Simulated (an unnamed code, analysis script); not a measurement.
# Holding the magnetic moment of FeSb

FeSb (space group P6₃/mmc, No. 194); a = 4.060 Å and c = 5.130 Å. The total spin moment was held at a series of values (the cell holds 4 atoms), calculated in the unnamed code with the PBEsol functional (a plane-wave cutoff of 420 eV and 11 × 11 × 8 k-points). The second plot shows the slope dE/dM, which is the magnetic field needed to hold each moment (1 meV/μB is 17.3 T). Energies count from the state without a moment.

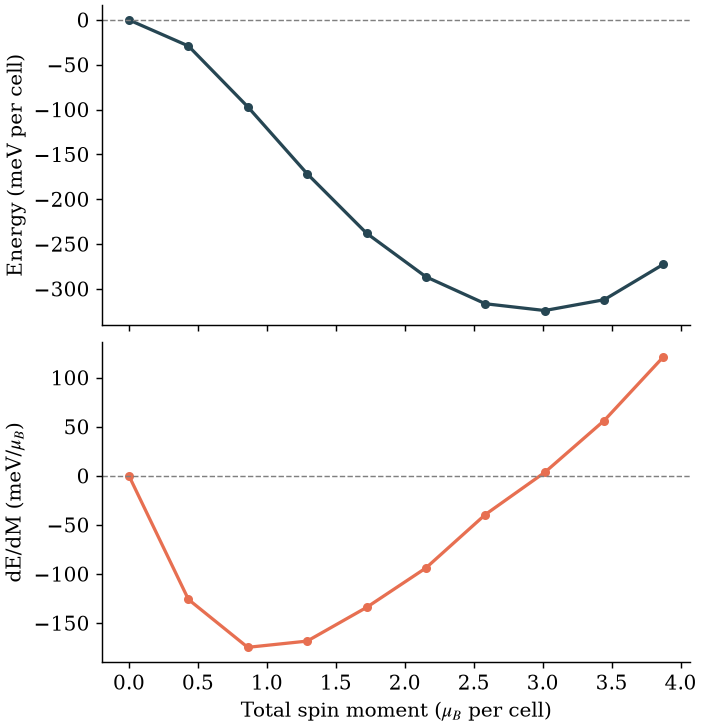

The curve falls from the start: without spin the crystal is unstable towards a moment, as by Stoner's criterion. A run with a free moment settles at 2.98 μB per cell, where the slope vanishes. The lowest point of the curve is 324 meV below the state without spin. Holding 3.88 μB would take about 2100 T. Only uniform moments are compared here, while the real crystal is an antiferromagnet below about 232 K (arXiv:1406.7767).

Wall times in the study that this comes from, which may hold more runs than are used here (unnamed code, FeSb, 4 atoms, k-mesh 11×11×8, cutoff 420 eV), on shared hosts:

| run | level | hardware | runs | wall time |
| --- | --- | --- | --- | --- |
| SCF, from a saved state | PBEsol, spin-polarised | 2 threads of Arm Neoverse V1 | 1 | 11 s |
| SCF | PBEsol | 1 thread of Arm Neoverse V1 | 2 | 13 to 14 s each |
| SCF | PBEsol, spin-polarised | 1 thread of Arm Neoverse V1 | 13 | 26 to 41 s each |

Each time is that of one step. Some steps read the files of earlier runs, which need not all be listed here.
